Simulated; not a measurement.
# Geometry relaxation of LiHf₄O₈ (charge +1) (part 1 of 2)

LiHf₄O₈ (defect cell, 13 atoms in the cell, total charge +1), computed with DFT PBEsol, scalar-relativistic, plane waves, PAW, PAW set soft_1, no spin polarisation.

The structure derives from an entry of the Crystallography Open Database.

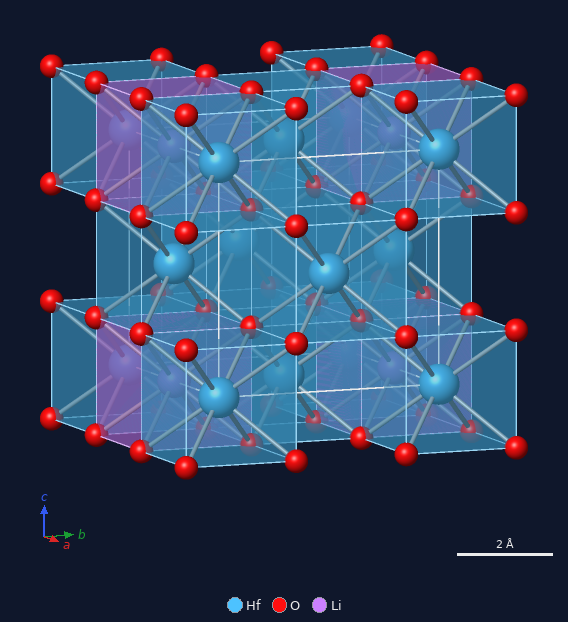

Fig. 1: The input geometry (polyhedral view of the cell of the calculation, seen slightly off an axis; polyhedra are completed across the faces of the cell).

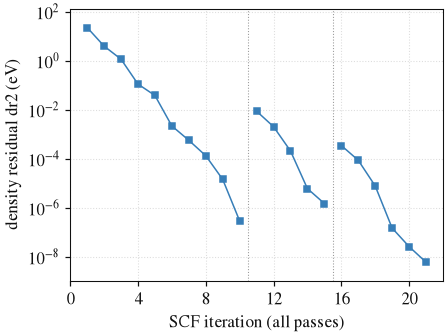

Fig. 2: Convergence of the self-consistent field: density residual dr2 against the SCF iteration. The dotted lines part the SCF passes of the relaxation: geometry steps, rejected trials and re-solves on a re-selected basis. The passes take 10, 5 and 6 iterations.

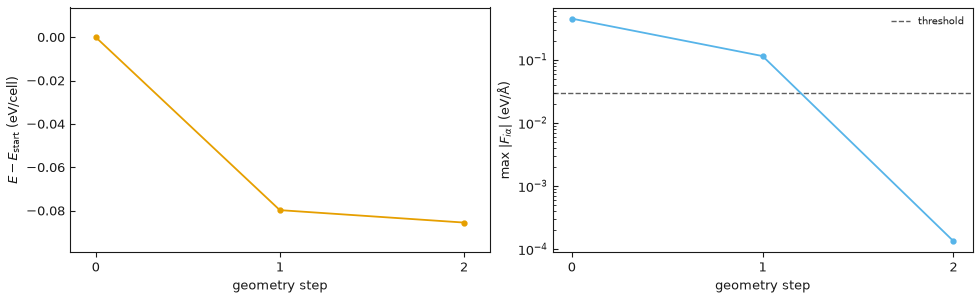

Fig. 3: Progress of the relaxation, step by step (the first geometry is step 0 here and step 1 in the log).

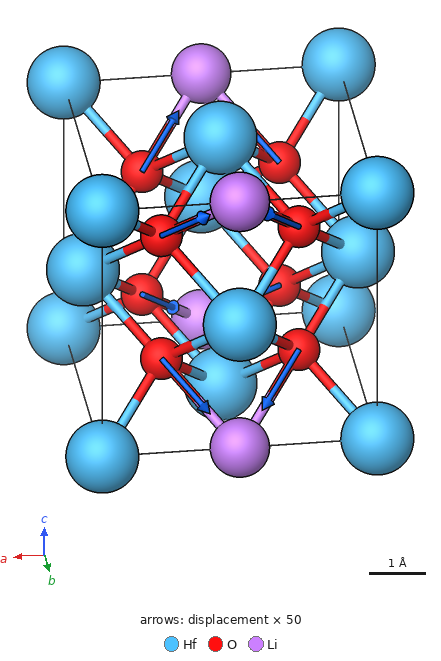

Fig. 4: The starting structure with the displacements as blue arrows, magnified 50 times (ball-and-stick view of the cell of the calculation, seen at an oblique angle). The largest moves, 0.028 Å, are those of 8 atoms (O5, O6, O7, O8 and others). Li and Hf stay in place. The lattice vectors keep their values. Among the contacts that change: Hf4–O10 2.184 → 2.212 Å, O10–Li13 2.184 → 2.157 Å, Hf1–O10 2.184 → 2.175 Å. Over 2 geometry steps the energy falls by 85.5 meV per cell of the calculation. Largest force component: 0.45 eV/Å at the start, 0.00014 eV/Å at the end. (Atoms are counted from 1 in the order of the input.)

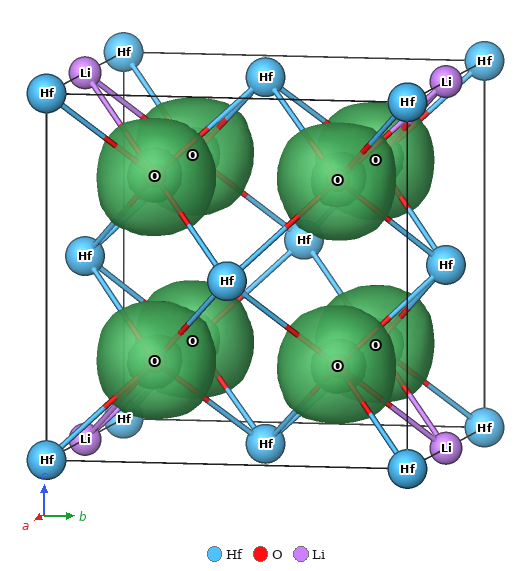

Fig. 5: Isosurface of the ELF at 0.7 (green), seen slightly off an axis. Only the valence region is drawn (cores and ρ < 0.01 e/Å³ removed). Sticks mark near contacts. The outline is the calculation cell. Profiles from the grid: Li–O (2.16 Å): the ELF is about 0.45 at the midpoint. Hf–O (2.18 Å): the ELF peaks at about 0.85 in the valence shell of O, 0.6 Å from its nucleus, and drops to about 0.20 between the two atoms. In a PAW calculation such maps are meaningful between the atoms, not at the nuclei.

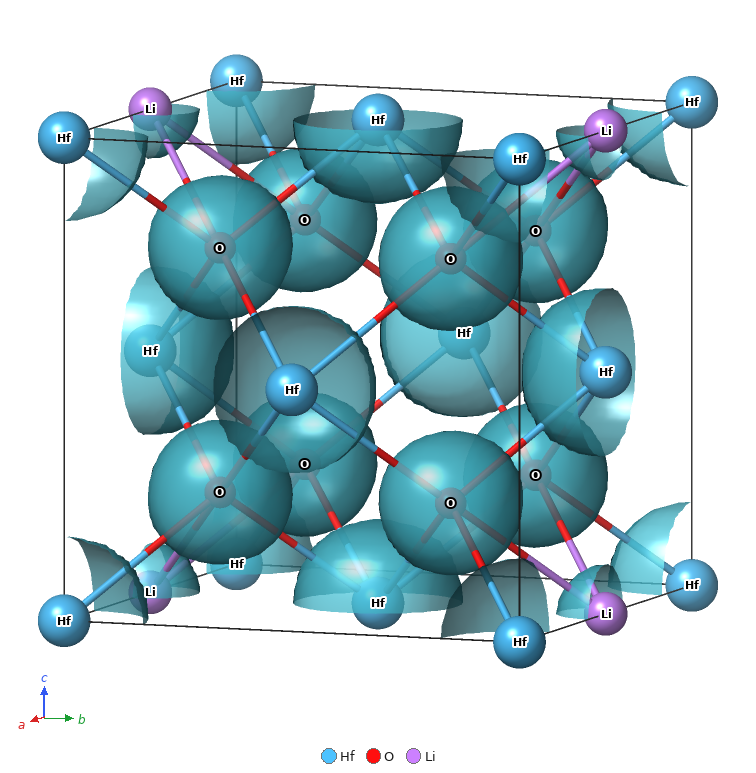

Fig. 6: Isosurface of the valence electron density at 1 e/Å³ (cyan), seen slightly off an axis. Sticks mark near contacts. The outline is the calculation cell. At this value the density breaks into separate islands; it holds about 80 % of the electrons treated as valence (semicore included). It is pinched off along the Li–O (2.16 Å) and Hf–O (2.18 Å) contacts. On the grid the lowest density along these lines, outside the cores, is 0.2 e/Å³ (Li–O, 2.16 Å) and 0.56 e/Å³ (Hf–O, 2.18 Å).

The input that produced these results follows, with the program's output.

### Input file
```yaml
crystal:
  lattice:
    - [5.0445920069, 0.0, 0.0]
    - [0.0, -5.0445920069, 0.0]
    - [0.0, 0.0, -5.0445920069]
  atoms:
    - { symbol: Hf, position: [0.0, 1.0, 1.0] }
    - { symbol: Hf, position: [0.5, 0.5, 1.0] }
    - { symbol: Hf, position: [0.5, 1.0, 0.5] }
    - { symbol: Hf, position: [0.0, 0.5, 0.5] }
    - { symbol: O, position: [0.25, 0.25, 0.25] }
    - { symbol: O, position: [0.75, 0.75, 0.25] }
    - { symbol: O, position: [0.75, 0.25, 0.75] }
    - { symbol: O, position: [0.25, 0.75, 0.75] }
    - { symbol: O, position: [0.75, 0.75, 0.75] }
    - { symbol: O, position: [0.25, 0.25, 0.75] }
    - { symbol: O, position: [0.25, 0.75, 0.25] }
    - { symbol: O, position: [0.75, 0.25, 0.25] }
    - { symbol: Li, position: [1.4999857925, 1.0000142075, 1.0000142075] }
total_charge: 1
basis:
  ecutwfc: 420
kpoints:
  mp_grid: { grid: [4, 4, 4] }
hamiltonian:
  xc: pbesol
  pseudopotentials: { kind: paw, paw: { folder: soft_1 } }
scf:
  occupations: { method: gaussian, width: 0.05 }
output:
  forces: true
  stress: true
  eigenvalues: true
  write_density: true
  write_potential: true
  elf: true
  volumetric_format: npy
relax:
  adjacent_minimum: "off"
  f_tol: 0.03
  max_steps: 40
```

Launched with:
```bash
dft run input.yaml --threads 4 --pin off --max-ram 8192MiB --backend cpu --events-out ev --progress --plain --runs-dir out
```

### The program's output
```
Warning: at least one further symmetry operation maps every atom of the structure, as the run holds it, onto an atom to within 2.62e-5 (fractional), and is not used: no operation is sought that the atoms, as the run holds them, miss by more than 2.00e-5, twice crystal.symmetry.tolerance (1.0e-5). The run uses 6 unitary operations. The run imposes no operation that its atoms and lattice do not hold. Figures that only the operations left out would make equal are not made equal, and some can differ by far more than the structure misses those operations by: interpolated phonon frequencies and what the tetrahedron methods give by atom among them (crystal.symmetry.tolerance lists what is known). If the more symmetric structure is meant (of a frozen-density pass: in the run whose state it reads), write the positions to more decimals or symmetrise them. If the atoms are displaced on purpose, the operation is rightly left out
Warning: [file] the record states the generating functional pbe (its physics header spells it `PBE`), which answers neither for hamiltonian.xc's functional nor for the pbesol family's — results may be inconsistent (PPs are generated against a specific XC)
Warning: [file] the record states the generating functional pbe (its physics header spells it `PBE`), which answers neither for hamiltonian.xc's functional nor for the pbesol family's — results may be inconsistent (PPs are generated against a specific XC)
Warning: [file] the record states the generating functional pbe (its physics header spells it `PBE`), which answers neither for hamiltonian.xc's functional nor for the pbesol family's — results may be inconsistent (PPs are generated against a specific XC)
Warning: output.stress: scf.convergence.dr2_threshold = 1e-7 eV (the SCF's general default) is looser than the 1.3e-9 eV advised for a printed stress (1e-10 eV for each atom of the cell: 13). What an SCF threshold leaves in a stress goes as its square root, and in the free energy as the threshold itself, and one threshold admits the most on a small cell: of the crystals measured, under no hybrid functional and no lock of the moments, on runs that ended without the residual-converged pass, on stresses that held no estimate of that error, the worst erred by over 100 MPa in a component at 1e-7 eV an atom and by under 5 at 1e-10. Every solve of this run answers to scf.convergence.dr2_threshold, and the tensor of one is reported: a single SCF on the reported geometry and on this run's grids (its basis.xc_grid and basis.ecutrho_ratio typed), with scf.convergence.dr2_threshold at 1.3e-9 eV or tighter, prints it and tightens no other solve. Else set scf.convergence.dr2_threshold to 1.3e-9 eV or tighter. The threshold is an SCF's pass mark: one that does not reach it within its budget of iterations ends unconverged, or closes short of it on a stop that the run arms, and scf.convergence.dr2_threshold's page says what that costs each kind of run
Engine: dft, aarch64-unknown-linux-gnu
Pseudopotentials: kind: paw
Pseudopotential: Hf, paw, valence charge 26, recommended cutoff 420 eV (normal), [file]
Pseudopotential: O, paw, valence charge 6, recommended cutoff 420 eV (normal), [file]
Pseudopotential: Li, paw, valence charge 3, recommended cutoff 420 eV (normal), [file]
Functional definition: PBEsol
  exchange = pbesol_x
  correlation = pbesol_c
Crystal: 13 atoms, lattice volume = 128.374 Å³
Basis set: ecut = 420 eV, 2517 PW (Γ), exchange–correlation on 72×72×72 points (8 copies of the dense FFT grid, shifted against one another)
Bands: 93, of which v1, the nominal top of the filled ones, is band 77 counted from 1 (76 counted from 0)
Symmetry: 6 space group operations
Space group: R3m (ITA 160), of the structure as read, at distance tolerance 5.0e-5 Å
k-points: 13 of 64 (time reversal used)
Non-local potential: Hf, projectors of the file, l = 0: 3, l = 1: 2, l = 2: 2, l = 3: 3
Non-local potential: O, projectors of the file, l = 0: 2, l = 1: 2, l = 2: 1
Non-local potential: Li, projectors of the file, l = 0: 3, l = 1: 2, l = 2: 1
PAW form: soft (Blöchl's): semilocal exchange-correlation on the pseudo side does not see the compensation charge
PAW frozen core: Hf, regenerated for the run's functional, and the local potential with it (the file was generated under x = pbe(κ = 0.804, μ = 0.2195149727645171), c = pbe(β = 0.06672455060314922))
PAW frozen core: O, regenerated for the run's functional, and the local potential with it (the file was generated under x = pbe(κ = 0.804, μ = 0.2195149727645171), c = pbe(β = 0.06672455060314922))
PAW one-centre angular grid: Hf, 590 points (default); XC on 64 Gauss nodes
PAW one-centre angular grid: O, 110 points (default); XC on 64 Gauss nodes
PAW one-centre angular grid: Li, 110 points (default); XC on 64 Gauss nodes
Initial density: superposition of atomic densities (chi_scale 0.1, normalization cell, long waves kept (reshape's long-wave potential 0.01 eV rms))
Initial wavefunctions: pseudopotential atomic-orbital guess
Functional: x = pbesol(κ = 0.804, μ = 0.12345679012345678), c = pbesol(β = 0.046)
SCF iter   1: F=—  HF=-67131.077153 eV  |F-HF|=—  |Δ(HF+E_count)|=         —  Δρ=1.38e-1  dr2=2.28e1  ethr=3.10e-3  ⟨swp⟩=5.8  Hψ=3840  notcnv=0  defer=4
preconditioner: auto → Resta (q_TF=auto, 2.812 Å⁻¹)  ε∞=4.9  [insulator: Δε(μ)=1.765 eV  Ē_g=19.941 eV  σ=0.050 eV  W_gap=1.00  n_scr=56 (ndim 8)  ℏωp=39.3 eV  f_vac=0.000  D(μ)=0.00/eV (n_scr^D=0)  ε∞_Penn≈4.9]
SCF iter   2: F=—  HF=-67124.671339 eV  |F-HF|=—  |Δ(HF+E_count)|=    6.41e0  Δρ=5.63e-2  dr2=3.97e0  ethr=3.10e-3  ⟨swp⟩=3.0  Hψ=2589  notcnv=0  defer=107
SCF iter   3: F=—  HF=-67123.081668 eV  |F-HF|=—  |Δ(HF+E_count)|=    1.59e0  Δρ=2.87e-2  dr2=1.16e0  ethr=2.58e-3  ⟨swp⟩=2.0  Hψ=1943  notcnv=0  defer=107
SCF iter   4: F=—  HF=-67122.796589 eV  |F-HF|=—  |Δ(HF+E_count)|=   2.85e-1  Δρ=1.09e-2  dr2=1.12e-1  ethr=7.53e-4  ⟨swp⟩=2.9  Hψ=2281  notcnv=0  defer=107
SCF iter   5: F=—  HF=-67122.862308 eV  |F-HF|=—  |Δ(HF+E_count)|=   6.57e-2  Δρ=5.22e-3  dr2=3.85e-2  ethr=7.28e-5  ⟨swp⟩=2.4  Hψ=1989  notcnv=0  defer=107
SCF iter   6: F=—  HF=-67122.841002 eV  |F-HF|=—  |Δ(HF+E_count)|=   2.13e-2  Δρ=1.25e-3  dr2=2.19e-3  ethr=2.50e-5  ⟨swp⟩=2.1  Hψ=2316  notcnv=0  defer=107
SCF iter   7: F=—  HF=-67122.843430 eV  |F-HF|=—  |Δ(HF+E_count)|=   2.43e-3  Δρ=5.96e-4  dr2=5.70e-4  ethr=1.42e-6  ⟨swp⟩=2.3  Hψ=2177  notcnv=0  defer=107
SCF iter   8: F=—  HF=-67122.844016 eV  |F-HF|=—  |Δ(HF+E_count)|=   5.86e-4  Δρ=3.77e-4  dr2=1.34e-4  ethr=3.70e-7  ⟨swp⟩=3.5  Hψ=2185  notcnv=0  defer=107
SCF iter   9: F=—  HF=-67122.843761 eV  |F-HF|=—  |Δ(HF+E_count)|=   2.55e-4  Δρ=1.21e-4  dr2=1.45e-5  ethr=8.69e-8  ⟨swp⟩=3.6  Hψ=2188  notcnv=0  defer=107
SCF iter  10: F=-67122.843778 eV  HF=-67122.843778 eV  |F-HF|=7.35e-8  |Δ(HF+E_count)|=   1.72e-5  Δρ=1.69e-5  dr2=2.93e-7  ethr=9.43e-9  ⟨swp⟩=20.1  Hψ=14172  notcnv=0
SCF 1 converged in 10 iterations: F = -67122.843778 eV  dr2 = 2.93e-7
  greatest PAW one-centre occupation: 1.000 electrons in one spin orbital (limit 2), on the Li atom at site 12 (counted from 0), in its partial waves of l = 0
relax step   1: F+E_penalty+E_count = -67122.84377806 eV  Δ(F+E_penalty+E_count) = +0.000e0 eV  max|allowed force component| = 4.489e-1 eV/Å  Δτ_max = 0.0000 Å  (10 SCF iters, dr2 threshold 2.25e-5 eV, accepted)
Initial density: handed on by an earlier stage of this run
Initial wavefunctions: those handed on with the density
iter 1 solved again at ethr=5.79e-6 eV; its pass at ethr=3.10e-3 eV (dr2=8.92e-3 eV) is discarded
SCF iter   1: F=—  HF=-67122.925074 eV  |F-HF|=—  |Δ(HF+E_count)|=         —  Δρ=3.28e-3  dr2=8.78e-3  ethr=5.79e-6  ⟨swp⟩=2.0  Hψ=3517  notcnv=0  defer=106
preconditioner: auto → Resta (q_TF=auto, 2.812 Å⁻¹)  ε∞=5.7  [insulator: Δε(μ)=3.276 eV  Ē_g=18.169 eV  σ=0.050 eV  W_gap=1.00  n_scr=56 (ndim 8)  ℏωp=39.3 eV  f_vac=0.057  D(μ)=0.00/eV (n_scr^D=0)  ε∞_Penn≈5.7]
SCF iter   2: F=—  HF=-67122.923819 eV  |F-HF|=—  |Δ(HF+E_count)|=   1.25e-3  Δρ=1.69e-3  dr2=2.05e-3  ethr=5.70e-6  ⟨swp⟩=2.0  Hψ=1740  notcnv=0  defer=106
SCF iter   3: F=—  HF=-67122.923667 eV  |F-HF|=—  |Δ(HF+E_count)|=   1.52e-4  Δρ=4.73e-4  dr2=2.10e-4  ethr=1.33e-6  ⟨swp⟩=2.0  Hψ=2095  notcnv=0  defer=106
SCF iter   4: F=—  HF=-67122.923526 eV  |F-HF|=—  |Δ(HF+E_count)|=   1.41e-4  Δρ=1.02e-4  dr2=6.10e-6  ethr=1.37e-7  ⟨swp⟩=3.0  Hψ=2133  notcnv=0  defer=106
SCF iter   5: F=-67122.923533 eV  HF=-67122.923533 eV  |F-HF|=5.50e-8  |Δ(HF+E_count)|=   6.31e-6  Δρ=4.48e-5  dr2=1.50e-6  ethr=3.96e-9  ⟨swp⟩=18.4  Hψ=13267  notcnv=0
SCF 2 converged in 5 iterations: F = -67122.923533 eV  dr2 = 1.50e-6
relax step   2: F+E_penalty+E_count = -67122.92353286 eV  Δ(F+E_penalty+E_count) = -7.975e-2 eV  max|allowed force component| = 1.146e-1 eV/Å  Δτ_max = 0.0349 Å  (5 SCF iters, dr2 threshold 1.26e-5 eV, accepted)
```

Timing: the PBEsol relaxation behind this (13 atoms in its input) took 21 s of wall time on 4 threads of Arm Neoverse V1, with a peak memory of 0.61 GiB. The host was shared, and the program was a development build.
